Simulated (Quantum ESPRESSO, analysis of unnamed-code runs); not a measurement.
# Vibrations at H_i in Sr2SnO4 (Cmce) from displaced atoms (Quantum ESPRESSO), part 2 of 2

Aim: the highest vibrational modes at H_i in Sr2SnO4 (Cmce), charge +1, from forces under small displacements. Model: a cell of 56 host atoms with 1 H put in.

Quantum ESPRESSO 7.5; Quantum ESPRESSO plane-wave DFT, PBEsol, GBRV 1.5 PBEsol potentials; relaxation and finite-displacement force constants of a defect supercell.

So far: Set-up; Relaxation.

## Step 3: Displaced atoms

Level of this step: Quantum ESPRESSO plane-wave DFT, PBEsol, GBRV 1.5 PBEsol potentials; single point of a defect supercell with one atom displaced (Quantum ESPRESSO).

Forces at +u and −u give one row of force constants by a central difference; the threshold is tighter, since small differences of forces are read.

5 atoms, the light atom and those nearest to it (Sn24, O29, O36, O42 and H57) are moved by ±0.015 Å along x, y and z, one at a time: 30 runs. The first:

File pw.in:

```
&CONTROL
  calculation = 'scf'
  prefix = 'pwscf'
  outdir = './tmp'
  pseudo_dir = './pseudo'
  tprnfor = .true.
  disk_io = 'low'
/
&SYSTEM
  ibrav = 0
  A = 13.69144481
  nat = 57
  ntyp = 4
  ecutwfc = 45
  ecutrho = 360
  nbnd = 240
  occupations = 'smearing'
  smearing = 'fd'
  degauss = 0.00073499
  tot_charge = 1
  nosym = .true.
/
&ELECTRONS
  conv_thr = 1d-09
  electron_maxstep = 100
  mixing_beta = 0.5
  startingpot = 'file'
  startingwfc = 'file'
/
ATOMIC_SPECIES
Sr    87.6200 sr_pbesol_v1.uspp.F.UPF
Sn   118.7100 sn_pbesol_v1.4.uspp.F.UPF
O     15.9990 o_pbesol_v1.2.uspp.F.UPF
H      1.0080 h_pbesol_v1.4.uspp.F.UPF
CELL_PARAMETERS alat
   0.0000000000    0.9046739016    0.4261046018
   0.4163768785    0.0000000000    0.4261046018
   0.4163768785    0.9046739016    0.0000000000
ATOMIC_POSITIONS alat
Sr     0.2022098617    0.5812966062    0.2203551572
Sr     0.4124751485    1.0414023741    0.2090273767
[... 21 atom lines left out ...]
Sn     0.4094327678    0.9022261646    0.4342290877
[... 11 atom lines left out ...]
O      0.4404923897    1.0436365939    0.3930604429
[... 5 atom lines left out ...]
O      0.5181141233    0.8841653683    0.3193339408
[... 5 atom lines left out ...]
O      0.5193462190    0.9094854053    0.5330797078
O      0.3095492143    0.8930821803    0.3232210605
[... 7 atom lines left out ...]
H      0.5111374264    0.9584795680    0.3259513721
K_POINTS gamma
```

The run is started by

```console
$ OMP_NUM_THREADS=1 mpirun -n 4 pw.x -in pw.in > pw.out
```

Output:

```text
[shortened: banners, details of potentials and solvers, and blank lines are left out]
[banner, memory and clock lines left out]
     gamma-point specific algorithms are used
     one sub-group per band group will be used
     bravais-lattice index     =            0
     lattice parameter (alat)  =      25.8731  a.u.
     unit-cell volume          =    5559.9301 (a.u.)^3
     number of atoms/cell      =           57
     number of atomic types    =            4
     number of electrons       =       464.00
     number of Kohn-Sham states=          240
     kinetic-energy cutoff     =      45.0000  Ry
     charge density cutoff     =     360.0000  Ry
     scf convergence threshold =      1.0E-09
     mixing beta               =       0.5000
     number of iterations used =            8  plain     mixing
     Exchange-correlation= SLA  PW   PSX  PSC
                           (   1   4  10   8   0   0   0)
     crystal axes: (cart. coord. in units of alat)
[...]
Check: negative core charge=   -0.000002
     The initial density is read from file :
     ./tmp/pwscf.save/charge-density
     Self-consistent Calculation
     iteration #  1     ecut=    45.00 Ry     beta= 0.50
     total energy              =   -3430.81335767 Ry
     estimated scf accuracy    <       0.08170705 Ry
     iteration #  2     ecut=    45.00 Ry     beta= 0.50
[...]
total energy              =   -3430.82840400 Ry
     estimated scf accuracy    <          2.4E-09 Ry
     iteration # 11     ecut=    45.00 Ry     beta= 0.50
[...]
k = 0.0000 0.0000 0.0000 ( 14181 PWs)   bands (ev):
   -23.7675 -23.7433 -23.7171 -23.6723 -23.6479 -23.6462 -23.6265 -23.6145
[...]
the Fermi energy is     9.4035 ev
!    total energy              =   -3430.82840400 Ry
     estimated scf accuracy    <          4.6E-10 Ry
[...]
convergence has been achieved in  11 iterations
     Forces acting on atoms (cartesian axes, Ry/au):
     atom    1 type  1   force =    -0.00003385    0.00014220    0.00024331
[...]
Total force =     0.018460     Total SCF correction =     0.000043
```

Force on H57 when it is itself moved (eV/Å):

| move | Fx | Fy | Fz |
| --- | --- | --- | --- |
| −x | 0.0674 | -0.0126 | 0.0031 |
| +x | -0.0587 | 0.0165 | -0.0128 |
| −y | -0.0149 | 0.4778 | 0.0094 |
| +y | 0.0146 | -0.4072 | -0.0113 |
| −z | 0.0119 | 0.0121 | 0.0672 |
| +z | -0.0039 | -0.0083 | -0.0777 |

## Step 4: The modes

The force constants among the moved atoms are symmetrised, corrected on the diagonal by the sum over all atoms, weighted by the masses and diagonalised.

Frequencies (cm⁻¹): 180, 216, 225, 240, 255, 257, 266, 302, 359, 452, 533, 547, 1041, 1185, 2917.

The highest, neighbours within 1.3 cm⁻¹ together:

| mode (cm⁻¹) | modes | mostly on | share |
| --- | --- | --- | --- |
| 2917 | 1 | H57 | 0.94 |
| 1185 | 1 | H57 | 0.98 |
| 1041 | 1 | H57 | 0.95 |
| 547 | 1 | 2 O atoms | 0.95 |
| 533 | 1 | 3 O atoms | 0.94 |
| 452 | 1 | 3 O atoms | 0.98 |
| 359 | 1 | 3 O atoms | 0.94 |
| 302 | 1 | 3 O atoms | 0.86 |

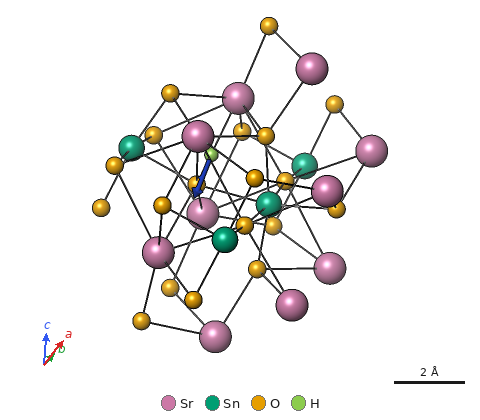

Displacements in the mode at 2917 cm⁻¹; arrows are exaggerated.

With one mass changed (modes that lie mostly on that atom and can be followed):

| atom | new mass (u) | mode (cm⁻¹) | with the new mass (cm⁻¹) | old over new |
| --- | --- | --- | --- | --- |
| H57 | 2.014 | 2917 | 2129 | 1.370 |
| H57 | 2.014 | 1186 | 846 | 1.401 |
| H57 | 2.014 | 1041 | 757 | 1.375 |

## Step 5: Summary of results

```yaml
atoms_displaced: 5
highest_modes: 2917, 1185, 1041, 547 cm⁻¹
highest_mode_lies_on: H57, share 0.94
```

What this shows: The highest mode lies at 2917 cm⁻¹, with a share of 0.94 on H57. In the relaxed cell the nearest neighbours of H57 are O42 at 1.03 Å, O36 at 1.77 Å and O29 at 2.12 Å. A mass of 2.01 u on H57 moves the 2917 cm⁻¹ mode to 2129 cm⁻¹, a ratio of 1.370 against 1.414 for the atom alone on a fixed wall. The host's spectrum isn't part of this session; modes inside it are discrete here only because the other atoms are held. Limits: harmonic modes at zero temperature, one cell at the zone centre, and PBEsol's own bond lengths, which move frequencies by a few per cent; hydrogen in a bridge or a short hydrogen bond is strongly anharmonic, and modes on the outer displaced atoms depend on the cut.

[Logs are printed without paths, hosts, clocks, repeated set-up lines and the standing remarks that a program may print on its own settings, such as how far it seeks lower states.]

[Hosts, paths, dates, database ids (printed as entryN), source tags and the programs' standing remarks are cut or masked in the printed files.]
